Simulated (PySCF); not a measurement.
# CH3P (phosphethene) at HF/cc-pVDZ-F12 (density fitting with cc-pvdz-jkfit, ddCOSMO water)

Aim: the energy difference between two shapes of CH3P (phosphethene) at HF/cc-pVDZ-F12 (density fitting with cc-pvdz-jkfit, ddCOSMO water), from 2 runs. Input form: a Python script.

The calculation is run with PySCF 2.14.0.

## (1) The system as given

CH3P: 5 atoms, total charge 0, spin state singlet. SMILES: `C=P`. Geometry: relaxed at GFN2-xTB.

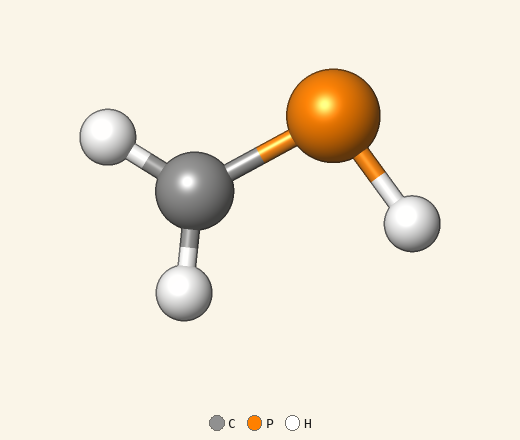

Viewed from a chosen angle; carbon grey, phosphorus orange, hydrogen white.

## (2) A single-point energy at HF/cc-pVDZ-F12 (density fitting with cc-pvdz-jkfit, ddCOSMO water)

Contents of input.py:

```python
from pyscf import gto, solvent

molecule = gto.M(
    atom='''
C
P 1 1.662982
H 1 1.07806 2 119.70911
H 1 1.076798 3 115.84791 2 179.95344
H 2 1.407643 1 97.73384 4 0.00844
''',
    max_memory=1860,
    basis='cc-pvdz-f12',
    charge=0,
    verbose=4,
)

mf = molecule.RHF()
mf = mf.density_fit(auxbasis='cc-pvdz-jkfit')
mf = mf.ddCOSMO()
mf.with_solvent.eps = 78.3553  # water
mf.kernel()

e_final = mf.e_tot
print('Final energy', e_final)
```

Run with:

```bash
$ OMP_NUM_THREADS=1 python input.py
```

What it wrote:

```text
PySCF version 2.14.0

[INPUT] num. atoms = 5
[INPUT] num. electrons = 24
[INPUT] charge = 0
[INPUT] spin (= nelec alpha-beta = 2S) = 0
[INPUT] symmetry False subgroup None
[INPUT] Mole.unit = angstrom
[INPUT] Symbol           X                Y                Z      unit          X                Y                Z       unit  Magmom
[INPUT]  1 C      0.000000000000   0.000000000000   0.000000000000 AA    0.000000000000   0.000000000000   0.000000000000 Bohr   0.0
[INPUT]  2 P      1.662982000000   0.000000000000   0.000000000000 AA    3.142580530081   0.000000000000   0.000000000000 Bohr   0.0
[INPUT]  3 H     -0.534283058330   0.000000000000   0.936351951555 AA   -1.009648653240   0.000000000000   1.769448744641 Bohr   0.0
[INPUT]  4 H     -0.609021377261  -0.000787490086  -0.888023803004 AA   -1.150883607029  -0.001488140589  -1.678121779773 Bohr   0.0
[INPUT]  5 H      1.852410567949  -0.001031460094  -1.394838545920 AA    3.500548643673  -0.001949177087  -2.635862839775 Bohr   0.0

nuclear repulsion = 48.7771859479058
number of shells = 12
number of NR pGTOs = 139
number of NR cGTOs = 96
basis = cc-pvdz-f12
ecp = {}

******** <class 'pyscf.solvent._attach_solvent.ddCOSMODFRHF'> ********
method = ddCOSMODFRHF
initial guess = minao
damping factor = 0
level_shift factor = 0
DIIS = <class 'pyscf.scf.diis.CDIIS'>
diis_start_cycle = 1
diis_space = 8
diis_damp = 0
SCF conv_tol = 1e-09
SCF conv_tol_grad = None
SCF max_cycles = 50
direct_scf = False
******** <class 'pyscf.solvent.ddcosmo.ddCOSMO'> ********
lebedev_order = 17 (110 grids per sphere)
lmax = 6
eta = 0.1
eps = 78.3553
frozen = False
equilibrium_solvation = False
radial grids:
    Treutler-Ahlrichs [JCP 102, 346 (1995); DOI:10.1063/1.469408] (M4) radial grids

becke partition: Becke, JCP 88, 2547 (1988); DOI:10.1063/1.454033
pruning grids: <function nwchem_prune>
grids dens level: 3
symmetrized grids: False
atomic radii adjust function: <function treutler_atomic_radii_adjust>
Set gradient conv threshold to 3.16228e-05
Initial guess from minao.
******** <class 'pyscf.df.df.DF'> ********
auxbasis = cc-pvdz-jkfit
tot grids = 62722
ddCOSMO E_diel = -0.000102006521046725
Solvent Energy = -0.000102006521046725
init E= -380.355577993276
  HOMO = -0.281330680314288  LUMO = -0.0311600833779302  gap/eV = 6.80749
ddCOSMO E_diel = -0.00250220289778108
Solvent Energy = -0.00250220289778108
cycle= 1 E= -380.316261675749  delta_E= 0.0393  |g|= 0.229  |ddm|= 1.48
  HOMO = -0.378596089417112  LUMO = 0.0359220430313201  gap/eV = 11.27961
ddCOSMO E_diel = -0.00180398546743375
Solvent Energy = -0.00180398546743375
cycle= 2 E= -380.337257640228  delta_E= -0.021  |g|= 0.0967  |ddm|= 0.24
  HOMO = -0.356958305360397  LUMO = 0.0505273156534718  gap/eV = 11.08825
ddCOSMO E_diel = -0.00212650147955945
Solvent Energy = -0.00212650147955945
cycle= 3 E= -380.340048657455  delta_E= -0.00279  |g|= 0.0377  |ddm|= 0.0925
  HOMO = -0.35993936116925  LUMO = 0.0502151075472481  gap/eV = 11.16087
ddCOSMO E_diel = -0.00213912082388177
Solvent Energy = -0.00213912082388177
cycle= 4 E= -380.340650215253  delta_E= -0.000602  |g|= 0.00631  |ddm|= 0.0419
  HOMO = -0.360326415724003  LUMO = 0.0500621045920241  gap/eV = 11.16724
ddCOSMO E_diel = -0.00217437881237799
Solvent Energy = -0.00217437881237799
cycle= 5 E= -380.340673194612  delta_E= -2.3e-05  |g|= 0.00155  |ddm|= 0.012
  HOMO = -0.360352277307214  LUMO = 0.0500546370063053  gap/eV = 11.16774
ddCOSMO E_diel = -0.00218322780010782
Solvent Energy = -0.00218322780010782
cycle= 6 E= -380.340675432872  delta_E= -2.24e-06  |g|= 0.000473  |ddm|= 0.00468
  HOMO = -0.360378140384356  LUMO = 0.0500487285600692  gap/eV = 11.16828
ddCOSMO E_diel = -0.0021839912728504
Solvent Energy = -0.0021839912728504
cycle= 7 E= -380.340675630928  delta_E= -1.98e-07  |g|= 0.000182  |ddm|= 0.00143
  HOMO = -0.360367048191428  LUMO = 0.0500540881199094  gap/eV = 11.16813
ddCOSMO E_diel = -0.00218263109361299
Solvent Energy = -0.00218263109361299
cycle= 8 E= -380.340675670797  delta_E= -3.99e-08  |g|= 9.1e-05  |ddm|= 0.000549
  HOMO = -0.36037564810751  LUMO = 0.0500511044667824  gap/eV = 11.16828
ddCOSMO E_diel = -0.00218136478358558
Solvent Energy = -0.00218136478358558
cycle= 9 E= -380.340675683745  delta_E= -1.29e-08  |g|= 2.28e-05  |ddm|= 0.000414
  HOMO = -0.360375602634551  LUMO = 0.0500521172412119  gap/eV = 11.16831
ddCOSMO E_diel = -0.00218090099252089
Solvent Energy = -0.00218090099252089
cycle= 10 E= -380.340675684567  delta_E= -8.22e-10  |g|= 3.8e-06  |ddm|= 0.000108
  HOMO = -0.36037553516644  LUMO = 0.0500522320851819  gap/eV = 11.16831
ddCOSMO E_diel = -0.00218087829184871
Solvent Energy = -0.00218087829184871
Extra cycle  E= -380.340675684581  delta_E= -1.39e-11  |g|= 1.88e-06  |ddm|= 8.18e-06
converged SCF energy = -380.340675684581
Final energy -380.3406756845806
```

Run time: 9 s. Hardware: 1 thread of Arm Neoverse V2, shared host; peak memory 0.26 GiB.

## (3) The distorted shape at the same level

Contents of input.py:

```python
from pyscf import gto, scf, solvent

molecule = gto.M(
    atom='''
C
P 1 1.482999
H 1 1.143258 2 132.5639
H 1 1.020832 3 98.13924 2 -175.45458
H 2 1.334954 1 117.34644 4 2.16581
''',
    max_memory=1860,
    verbose=4,
    basis='cc-pvdz-f12',
    charge=0,
)

calc0 = scf.RHF(molecule)
calc0 = calc0.density_fit(auxbasis='cc-pvdz-jkfit')
calc0 = calc0.ddCOSMO()
calc0.with_solvent.eps = 78.3553  # water
calc0.kernel()

etot = calc0.e_tot
print('E = %.10f Eh' % etot)
```

Run with:

```bash
$ OMP_NUM_THREADS=1 python input.py
```

What it wrote:

```text
PySCF version 2.14.0

[INPUT] num. atoms = 5
[INPUT] num. electrons = 24
[INPUT] charge = 0
[INPUT] spin (= nelec alpha-beta = 2S) = 0
[INPUT] symmetry False subgroup None
[INPUT] Mole.unit = angstrom
[INPUT] Symbol           X                Y                Z      unit          X                Y                Z       unit  Magmom
[INPUT]  1 C      0.000000000000   0.000000000000   0.000000000000 AA    0.000000000000   0.000000000000   0.000000000000 Bohr   0.0
[INPUT]  2 P      1.482999000000   0.000000000000   0.000000000000 AA    2.802461953004   0.000000000000   0.000000000000 Bohr   0.0
[INPUT]  3 H     -0.773313484244   0.000000000000   0.842036287609 AA   -1.461350693655   0.000000000000   1.591217970526 Bohr   0.0
[INPUT]  4 H     -0.644191236624   0.080085363984  -0.787846404673 AA   -1.217345009064   0.151339404517  -1.488813933056 Bohr   0.0
[INPUT]  5 H      2.096236359058   0.164412887321  -1.174312788849 AA    3.961312610976   0.310695328386  -2.219129555498 Bohr   0.0

nuclear repulsion = 52.7245618383567
number of shells = 12
number of NR pGTOs = 139
number of NR cGTOs = 96
basis = cc-pvdz-f12
ecp = {}

******** <class 'pyscf.solvent._attach_solvent.ddCOSMODFRHF'> ********
method = ddCOSMODFRHF
initial guess = minao
damping factor = 0
level_shift factor = 0
DIIS = <class 'pyscf.scf.diis.CDIIS'>
diis_start_cycle = 1
diis_space = 8
diis_damp = 0
SCF conv_tol = 1e-09
SCF conv_tol_grad = None
SCF max_cycles = 50
direct_scf = False
******** <class 'pyscf.solvent.ddcosmo.ddCOSMO'> ********
lebedev_order = 17 (110 grids per sphere)
lmax = 6
eta = 0.1
eps = 78.3553
frozen = False
equilibrium_solvation = False
radial grids:
    Treutler-Ahlrichs [JCP 102, 346 (1995); DOI:10.1063/1.469408] (M4) radial grids

becke partition: Becke, JCP 88, 2547 (1988); DOI:10.1063/1.454033
pruning grids: <function nwchem_prune>
grids dens level: 3
symmetrized grids: False
atomic radii adjust function: <function treutler_atomic_radii_adjust>
Set gradient conv threshold to 3.16228e-05
Initial guess from minao.
******** <class 'pyscf.df.df.DF'> ********
auxbasis = cc-pvdz-jkfit
tot grids = 62722
ddCOSMO E_diel = -0.000109752997456915
Solvent Energy = -0.000109752997456915
init E= -380.714782248111
  HOMO = -0.23744761309452  LUMO = -0.0187433865625799  gap/eV = 5.95125
ddCOSMO E_diel = -0.00425986373419186
Solvent Energy = -0.00425986373419186
cycle= 1 E= -380.263898723506  delta_E= 0.451  |g|= 0.232  |ddm|= 1.64
  HOMO = -0.357751236224189  LUMO = 0.0540079288555255  gap/eV = 11.20454
ddCOSMO E_diel = -0.00359317938416765
Solvent Energy = -0.00359317938416765
cycle= 2 E= -380.285665855587  delta_E= -0.0218  |g|= 0.072  |ddm|= 0.251
  HOMO = -0.358466308063424  LUMO = 0.0589330062127911  gap/eV = 11.35801
ddCOSMO E_diel = -0.00402712511750484
Solvent Energy = -0.00402712511750484
cycle= 3 E= -380.287928744854  delta_E= -0.00226  |g|= 0.0255  |ddm|= 0.0962
  HOMO = -0.359372442165427  LUMO = 0.0588672137186408  gap/eV = 11.38088
ddCOSMO E_diel = -0.00409479759663225
Solvent Energy = -0.00409479759663225
cycle= 4 E= -380.288225559134  delta_E= -0.000297  |g|= 0.00797  |ddm|= 0.0339
  HOMO = -0.359759934563176  LUMO = 0.0589187167360861  gap/eV = 11.39283
ddCOSMO E_diel = -0.00414638999632475
Solvent Energy = -0.00414638999632475
cycle= 5 E= -380.288257817186  delta_E= -3.23e-05  |g|= 0.00198  |ddm|= 0.0139
  HOMO = -0.360010434227661  LUMO = 0.0589172977173023  gap/eV = 11.39960
ddCOSMO E_diel = -0.00416781320757774
Solvent Energy = -0.00416781320757774
cycle= 6 E= -380.28826226513  delta_E= -4.45e-06  |g|= 0.00066  |ddm|= 0.00677
  HOMO = -0.36001238191632  LUMO = 0.0589205327407201  gap/eV = 11.39975
ddCOSMO E_diel = -0.00416819644675405
Solvent Energy = -0.00416819644675405
cycle= 7 E= -380.288262736441  delta_E= -4.71e-07  |g|= 0.000208  |ddm|= 0.00206
  HOMO = -0.360034213995952  LUMO = 0.0589211923471137  gap/eV = 11.40036
ddCOSMO E_diel = -0.00416602370811114
Solvent Energy = -0.00416602370811114
cycle= 8 E= -380.288262788261  delta_E= -5.18e-08  |g|= 6.75e-05  |ddm|= 0.000689
  HOMO = -0.36002888611899  LUMO = 0.0589215702977613  gap/eV = 11.40022
ddCOSMO E_diel = -0.00416464010993905
Solvent Energy = -0.00416464010993905
cycle= 9 E= -380.288262794128  delta_E= -5.87e-09  |g|= 2.26e-05  |ddm|= 0.000305
  HOMO = -0.360031574198128  LUMO = 0.0589216686440848  gap/eV = 11.40030
ddCOSMO E_diel = -0.00416413618161622
Solvent Energy = -0.00416413618161622
cycle= 10 E= -380.288262794902  delta_E= -7.74e-10  |g|= 5.38e-06  |ddm|= 0.000146
  HOMO = -0.360031633763988  LUMO = 0.0589216620740609  gap/eV = 11.40030
ddCOSMO E_diel = -0.00416410879997465
Solvent Energy = -0.00416410879997465
Extra cycle  E= -380.288262794931  delta_E= -2.92e-11  |g|= 2.93e-06  |ddm|= 1.55e-05
converged SCF energy = -380.288262794931
E = -380.2882627949 Eh
```

Run time: 6.6 s. Hardware: 1 thread of Arm Neoverse V2, shared host; peak memory 0.26 GiB.

## (4) Results

At HF/cc-pVDZ-F12 (density fitting with cc-pvdz-jkfit, ddCOSMO water):

| quantity | value |
| --- | --- |
| first shape: total energy | -380.34068 Eh |
| first shape: dipole moment | 1.39 D |
| first shape: HOMO energy | -9.81 eV |
| first shape: LUMO energy | 1.36 eV |
| first shape: HOMO–LUMO gap | 11.17 eV |
| first shape: solvent term in the energy | -5.7 kJ/mol |
| distorted shape: total energy | -380.28826 Eh |
| distorted shape: dipole moment | 2.08 D |
| distorted shape: HOMO energy | -9.80 eV |
| distorted shape: LUMO energy | 1.60 eV |
| distorted shape: HOMO–LUMO gap | 11.40 eV |
| distorted shape: solvent term in the energy | -10.9 kJ/mol |
| energy change with the atoms displaced | 1.426 eV |

What this shows: With the atoms displaced the energy rises by 1.43 eV (138 kJ/mol). The first shape isn't relaxed at this level, so the change isn't measured from a minimum. Mulliken charges (first shape) run from -0.55 on C1 to +0.40 on P2; they depend strongly on the basis.
